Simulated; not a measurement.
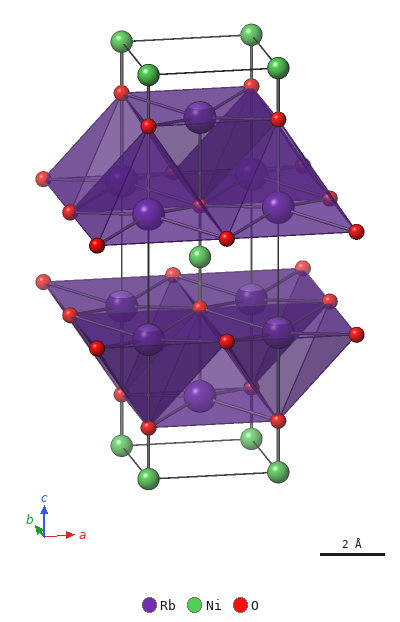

Figure 1. The structure (polyhedral view of the cell 2 times as large as that of the calculation, set on its symmetry axes, seen slightly off an axis; polyhedra are completed across the faces of the cell).

# Run report: Rb₂NiO₂, single-point calculation

System: Rb₂NiO₂ (5 atoms in the cell).
Method: DFT PBE+U, scalar-relativistic, plane waves, PAW, Ueff = 6.2 eV on Ni d, no spin polarisation.

The structure derives from an entry of the Crystallography Open Database. It belongs to a series of runs on one base structure; here: no spin polarisation. Figures and captions count atoms from 1; the log counts them from 0 in places.

## What the program printed
```
basis.fft_grid_basis auto: the FFT boxes are laid along the combinations [[1, 0, 1], [0, 1, 1], [0, 0, 1]] of the cell's own vectors, 4.166, 4.166 and 7.203 Å long. The dense box has 30×30×50 points. Along the cell's own vectors, as sized, it would have 50×50×50, 2.78 times as many. Of the 16 symmetry operations that the crystal satisfies within crystal.symmetry.tolerance (time reversal apart; of a slab, those that keep its plane) the dense box along the cell's own vectors carries 16, and the one as laid loses 12 of those. basis.fft_grid_basis: typed keeps the cell's own vectors: state it where this run's energies or levels are differenced outside the engine with another run's, or held beside a run that keeps those vectors.
Rb: projections on atomic orbitals take those of the free atom [Ar 3d10] 4s2 4p6 5s1, of charge +0.00 (hamiltonian.pseudopotentials.projection_atoms); the dataset's partial waves leave at most 2.5e-6 of an orbital's norm unspanned inside its sphere
Ni: projections on atomic orbitals take those of the free atom [Ne] 3s2 3p6 3d8 4s2, of charge +0.00 (hamiltonian.pseudopotentials.projection_atoms); the dataset's partial waves leave at most 1.6e-6 of an orbital's norm unspanned inside its sphere
O: projections on atomic orbitals take those of the free atom [He] 2s2 2p4, of charge +0.00 (hamiltonian.pseudopotentials.projection_atoms); the dataset's partial waves leave at most 1.9e-8 of an orbital's norm unspanned inside its sphere
Engine: dft, aarch64-unknown-linux-gnu
Pseudopotentials: kind: paw
Pseudopotential: Rb, paw, valence charge 9, recommended cutoff 420 eV (normal), Rb.paw
Pseudopotential: Ni, paw, valence charge 18, recommended cutoff 420 eV (normal), Ni.paw
Pseudopotential: O, paw, valence charge 6, recommended cutoff 420 eV (normal), O.paw
Functional definition: PBE
  parameter kappa = 0.804
  parameter beta = 0.06672455060314922
  exchange = pbe_x(kappa = kappa, mu = beta*pi^2/3)
  correlation = pbe_c(beta = beta)
Crystal: 5 atoms, lattice volume = 114.078 Å³
Basis set: ecut = 420 eV, 2201 PW (Γ), FFT grids on a1+a3, a2+a3, a3, exchange–correlation on 60×60×100 points (8 copies of the dense FFT grid, shifted against one another)
Bands: 29, of which v1, the nominal top of the filled ones, is band 24 counted from 1 (23 counted from 0)
Symmetry: 16 space group operations
Space group: I4/mmm (ITA 139), of the structure as read, at distance tolerance 4.8e-5 Å
k-points: 59 of 512
Non-local potential: Rb, projectors of the file, l = 0: 3, l = 1: 2, l = 2: 2
Non-local potential: Ni, projectors of the file, l = 0: 3, l = 1: 2, l = 2: 3, l = 3: 1
Non-local potential: O, projectors of the file, l = 0: 2, l = 1: 2, l = 2: 1
PAW form: soft (Blöchl's): semilocal exchange-correlation on the pseudo side does not see the compensation charge
PAW one-centre angular grid: Rb, 110 points (default); XC on 64 Gauss nodes
PAW one-centre angular grid: Ni, 590 points (default); XC on 64 Gauss nodes
PAW one-centre angular grid: O, 110 points (default); XC on 64 Gauss nodes
Initial density: superposition of atomic densities (chi_scale 0.1, normalization cell, long waves of neutral atoms under a Hubbard term (reshape's long-wave potential 0.03 eV rms, cloud 2.86 Å wide))
Initial wavefunctions: pseudopotential atomic-orbital guess
Functional: x = pbe(κ = 0.804, μ = 0.2195149727645171), c = pbe(β = 0.06672455060314922)
SCF iter   1: F=—  HF=-13509.429021 eV  |F-HF|=—  |Δ(HF+E_count)|=         —  Δρ=1.63e-1  dr2=2.66e1  ethr=3.10e-3  ⟨swp⟩=6.9  Hψ=7641  notcnv=0
preconditioner: auto → Resta (q_TF=auto, 2.362 Å⁻¹)  ε∞=4.7  [insulator: Δε(μ)=0.021 eV  Ē_g=10.899 eV  σ=0.020 eV  W_gap=0.54  n_scr=32 (ndim 8)  ℏωp=20.9 eV  f_vac=0.000  D(μ)=11.01/eV (n_scr^D=144)  ε∞_Penn≈4.7]
SCF iter   2: F=—  HF=-13512.555849 eV  |F-HF|=—  |Δ(HF+E_count)|=    3.13e0  Δρ=2.63e-1  dr2=5.65e1  ethr=3.10e-3  ⟨swp⟩=4.1  Hψ=4963  notcnv=0  defer=42  recentre
preconditioner: auto → Kerker (q_TF=auto, 2.362 Å⁻¹)  [metal: Δε(μ)=0.007 eV  Ē_g=9.594 eV  σ=0.020 eV  W_gap=0.20  n_scr=32 (ndim 8)  ℏωp=19.7 eV  f_vac=0.000  D(μ)=17.53/eV (n_scr^D=286)]
SCF iter   3: F=—  HF=-13505.956899 eV  |F-HF|=—  |Δ(HF+E_count)|=    6.60e0  Δρ=4.48e-2  dr2=1.97e0  ethr=3.10e-3  ⟨swp⟩=3.9  Hψ=4883  notcnv=0
SCF iter   4: F=—  HF=-13505.808758 eV  |F-HF|=—  |Δ(HF+E_count)|=   1.48e-1  Δρ=1.85e-2  dr2=2.78e-1  ethr=3.10e-3  ⟨swp⟩=2.0  Hψ=2467  notcnv=0  defer=18
SCF iter   5: F=—  HF=-13505.818896 eV  |F-HF|=—  |Δ(HF+E_count)|=   1.01e-2  Δρ=6.49e-3  dr2=5.88e-2  ethr=5.78e-4  ⟨swp⟩=2.7  Hψ=3564  notcnv=0  defer=9
SCF iter   6: F=—  HF=-13505.830176 eV  |F-HF|=—  |Δ(HF+E_count)|=   1.13e-2  Δρ=1.95e-3  dr2=9.84e-3  ethr=1.22e-4  ⟨swp⟩=3.1  Hψ=2262  notcnv=0  defer=9
SCF iter   7: F=—  HF=-13505.834429 eV  |F-HF|=—  |Δ(HF+E_count)|=   4.25e-3  Δρ=5.84e-4  dr2=1.08e-3  ethr=2.05e-5  ⟨swp⟩=3.2  Hψ=3123  notcnv=0  defer=9
SCF iter   8: F=—  HF=-13505.834857 eV  |F-HF|=—  |Δ(HF+E_count)|=   4.28e-4  Δρ=1.16e-3  dr2=1.23e-3  ethr=2.25e-6  ⟨swp⟩=2.2  Hψ=3367  notcnv=0  defer=9
SCF iter   9: F=—  HF=-13505.834781 eV  |F-HF|=—  |Δ(HF+E_count)|=   7.59e-5  Δρ=4.34e-4  dr2=2.25e-4  ethr=2.25e-6  ⟨swp⟩=2.0  Hψ=2552  notcnv=0  defer=9
SCF iter  10: F=—  HF=-13505.834782 eV  |F-HF|=—  |Δ(HF+E_count)|=   1.55e-6  Δρ=1.66e-4  dr2=4.00e-5  ethr=4.70e-7  ⟨swp⟩=1.0  Hψ=1702  notcnv=0  defer=9
SCF iter  11: F=—  HF=-13505.834775 eV  |F-HF|=—  |Δ(HF+E_count)|=   6.98e-6  Δρ=1.18e-4  dr2=1.71e-5  ethr=8.33e-8  ⟨swp⟩=1.0  Hψ=1711  notcnv=0  defer=9
SCF iter  12: F=—  HF=-13505.834775 eV  |F-HF|=—  |Δ(HF+E_count)|=   3.48e-7  Δρ=1.23e-5  dr2=3.52e-7  ethr=3.57e-8  ⟨swp⟩=2.5  Hψ=2474  notcnv=0  defer=9
SCF iter  13: F=—  HF=-13505.834775 eV  |F-HF|=—  |Δ(HF+E_count)|=   1.54e-7  Δρ=1.84e-5  dr2=3.60e-7  ethr=2.08e-10  ⟨swp⟩=7.5  Hψ=8805  notcnv=0
SCF iter  14: F=-13505.834775 eV  HF=-13505.834775 eV  |F-HF|=1.14e-8  |Δ(HF+E_count)|=   2.27e-8  Δρ=4.32e-6  dr2=2.06e-8  ethr=2.08e-10  ⟨swp⟩=3.0  Hψ=7009  notcnv=0
SCF 1 converged in 14 iterations: F = -13505.834775 eV  dr2 = 2.06e-8
  greatest PAW one-centre occupation: 1.001 electrons in one spin orbital (limit 2), on the Ni atom at site 2 (counted from 0), in its partial waves of l = 1
```

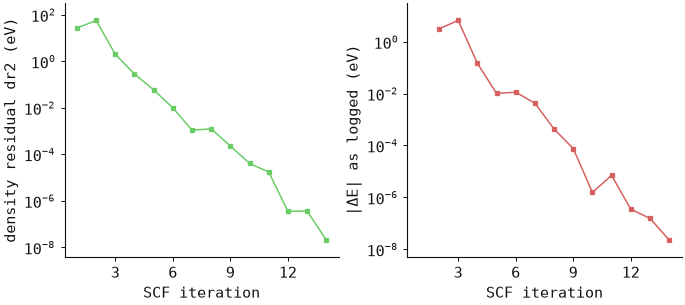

Figure 2. Convergence of the self-consistent field: density residual dr2 and size of the energy change against the SCF iteration. The residual comes down, with one marked jump up, by a factor of about 2, at step 2.

```
SCF converged after 14 iterations
Free energy (F): -13505.834775 eV
Harris-Foulkes:  -13505.834775 eV  (|F-HF|=1.14e-8)
Internal energy: -13505.831488 eV  (E = F + TS)
E sigma→0 (E₀):  -13505.833132 eV
Entropy (-TS):   -0.003287 eV (-0.657 meV/atom)
Fermi energy:    5.406380 eV
--- Per-component energies (eV) ---
  E_band       = -675.771865
  E_kinetic    = 1014.561757
  E_local      = -7764.268061  (includes V_loc(G=0)·N_el)
  E_nonlocal   = 1080.259609
  E_hartree    = 3125.902043
  E_xc         = -493.020666
  E_vxc        = -570.501591  (∫ρ·V_xc dr)
  E_hubbard    = 3.311872  (on-site DFT+U / exact-exchange correction)
  E_vhub       = -20.102504  (the Hubbard potential's part of the band-sum identity)
  E_paw        = -7180.064613  (= ΣΔE_a)
  E_vpaw       = -667.526158  (= ΣTr[D̂ρ^β])
  E_aug_tail   = 0.005482  (compensation charges beyond the density's cutoff)
  E_ewald      = -3292.518911
  E_smearing   = -0.003287  (= −TS)
  E_closure    = -0.000000  (closes the sum)
  Σ components = -13505.834775   (vs F -13505.834775, Δ=0.00e0)
--- Forces (eV/Å), atoms counted from 1 ---
  atom   1  Rb     0.00000000    -0.00000000     0.24895284
  atom   2  Rb    -0.00000000     0.00000000    -0.24895284
  atom   3  Ni     0.00000000     0.00000000    -0.00000000
  atom   4  O      0.00000000     0.00000000     1.18772918
  atom   5  O     -0.00000000     0.00000000    -1.18772918
  max |Σ_I F_I| component: 4.44e-16 eV/Å
--- Stress (GPa, compression-positive) ---
        0.215299      -0.000000       0.000000
       -0.000000       0.215299      -0.000000
        0.000000      -0.000000       5.960051
  P = ⅓ Tr σ = 2.1302 GPa (21.302 kbar)
--- Band table (eV; the first three rows and the last of 59) ---
  k-point 0: bands = ["-96.4869", "-57.6605", "-56.5247", "-56.5247", "-21.0496", "-20.9488", "-12.2357", "-11.6492", "-5.5445", "-5.1303", "-5.1303", "-4.9032", "-4.9032", "-4.8581", "0.1937", "1.5163", "1.5163", "2.3122", "2.5105", "2.7884", "3.1175", "3.1175", "3.8484", "5.5258", "5.5258", "7.8696", "9.7534", "11.0861", "11.1797"]
  k-point 1: bands = ["-96.4869", "-57.6605", "-56.5247", "-56.5247", "-21.0368", "-20.9492", "-12.2481", "-11.6593", "-5.5159", "-5.1856", "-5.0793", "-4.9390", "-4.9188", "-4.8675", "0.2091", "1.4050", "1.5051", "2.3409", "2.4941", "2.8005", "2.8596", "3.0916", "3.9938", "5.4205", "5.5051", "8.1403", "10.1160", "10.9908", "11.0732"]
  k-point 2: bands = ["-96.4869", "-57.6605", "-56.5248", "-56.5248", "-21.0065", "-20.9506", "-12.2627", "-11.6650", "-5.4371", "-5.3163", "-5.0704", "-5.0541", "-5.0248", "-4.8658", "0.2311", "1.2674", "1.4868", "2.4243", "2.4482", "2.6676", "2.8285", "3.0349", "4.2782", "5.3256", "5.4763", "8.6811", "10.4387", "10.6069", "10.7073"]
  k-point 58: bands = ["-96.4869", "-57.6605", "-56.5247", "-56.5247", "-21.0377", "-20.9607", "-12.2698", "-11.6159", "-5.3302", "-5.1448", "-5.1448", "-5.0765", "-4.8868", "-4.8868", "0.1845", "1.4778", "1.4778", "2.3101", "2.5107", "2.8470", "3.1888", "3.1888", "3.5983", "5.5220", "5.5220", "8.9991", "9.5875", "9.5925", "11.3454"]
Occupation matrices written to [file]
```

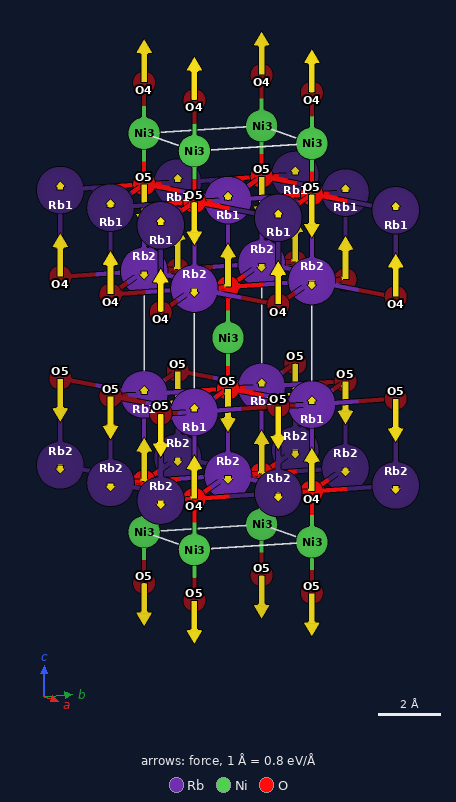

Figure 3. Forces on the atoms as yellow arrows (ball-and-stick view of the cell 2 times as large as that of the calculation, set on its symmetry axes, seen slightly off an axis; neighbours outside the cell are drawn fainter; atoms are numbered from 1 in the order of the input). The largest act on O4, O5 (1.19 eV/Å). The geometry is not a stationary point of this energy.

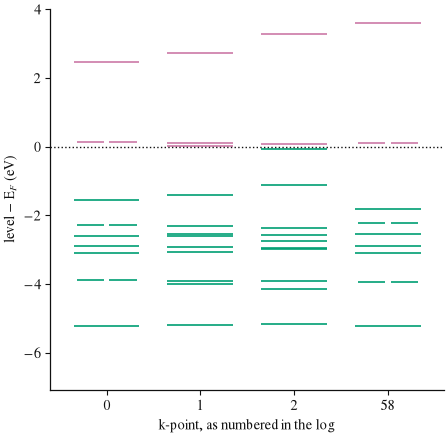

Figure 4. Kohn–Sham levels near the Fermi level (dotted) at the few k-points that the log prints; levels within 0.02 eV of each other stand side by side. The system is metallic on the full mesh.

This output came from the following input.

## Input file
```yaml
crystal:
  lattice:
    - [-2.083, 2.083, 6.573]
    - [2.083, -2.083, 6.573]
    - [2.083, 2.083, -6.573]
  atoms:
    - { symbol: Rb, position: [0.3451, 0.3451, 0.0] }
    - { symbol: Rb, position: [0.6549, 0.6549, 0.0] }
    - { symbol: Ni, position: [0.0, 0.0, 0.0] }
    - { symbol: O, position: [0.1273, 0.1273, 0.0] }
    - { symbol: O, position: [0.8727, 0.8727, 0.0] }
basis:
  ecutwfc: 420
kpoints:
  mp_grid: { grid: [8, 8, 8] }
hamiltonian:
  xc: pbe
  hubbard: { sites: [{ species: Ni, l: d, u_eff: 6.2 }] }
scf:
  occupations: { method: gaussian, width: 0.02 }
output:
  forces: true
  stress: true
  eigenvalues: true
```

Launched with:
```bash
dft run input.yaml --threads 1 --pin off --max-ram 2560MiB --backend cpu --events-out ev --progress --plain --runs-dir out
```

## Results in brief

```json
{"quantity": "outcome", "value": "converged"}
{"quantity": "space group (tolerance 0.01 Å)", "value": "I4/mmm (139)"}
{"quantity": "electrons treated", "value": "48"}
{"quantity": "free energy", "value": "−13505.8348 eV"}
{"quantity": "Fermi energy", "value": "5.406 eV"}
{"quantity": "gap on the k-point mesh", "value": "none (metallic)"}
{"quantity": "pressure", "value": "2.13 GPa"}
{"quantity": "largest force (length of the vector)", "value": "1.188 eV/Å"}
{"quantity": "hardware", "value": "1 thread of Arm Neoverse V2, 24 GiB of memory available, shared host"}
{"quantity": "wall time", "value": "17 s"}
{"quantity": "peak memory", "value": "0.56 GiB"}
```

The run has no spin polarisation, so a magnetic state may lie lower.
